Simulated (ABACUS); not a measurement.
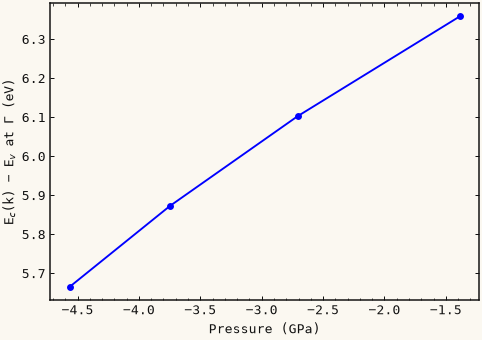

Lowest conduction level at Γ, counted from the valence-band top at Γ.

System: rocksalt LiCl, space group Fm-3m (No. 225), 2 atoms in the primitive cell. The cell is scaled uniformly. Method: LDA, PseudoDojo NC SR 0.4.1 LDA standard, no spin polarisation, no spin-orbit coupling, 7×7×7 k mesh, 1007 eV cutoff, Fermi-Dirac smearing of 0.05 eV (ABACUS 3.10.1).

How does this level move from −4.6 GPa to −1.4 GPa?

Answer. Γ rises by 0.69 eV.

What is the pressure coefficient?

Answer. A straight line through the points has a slope of +217 at Γ (meV per GPa).

The values:
```
pressure  Γ (eV)  volume (Å³/atom)
−4.6 GPa    5.67             17.88
−3.7 GPa    5.87             17.21
−2.7 GPa    6.10             16.53
−1.4 GPa    6.36             15.86
```

LDA, GGA and most meta-GGA functionals understate gaps. A mesh with an odd division misses points of the zone boundary, where a smaller gap can lie.

Cost: 4 timed runs behind this (LDA equation of state; inputs of 2 atoms) took 2.1 to 2.2 s of wall time each, on 4 MPI ranks of Intel Xeon Platinum 8488C (Sapphire Rapids). Launch command: `OMP_NUM_THREADS=1 mpirun -np 4 abacus > log`. The hosts were shared with other jobs.
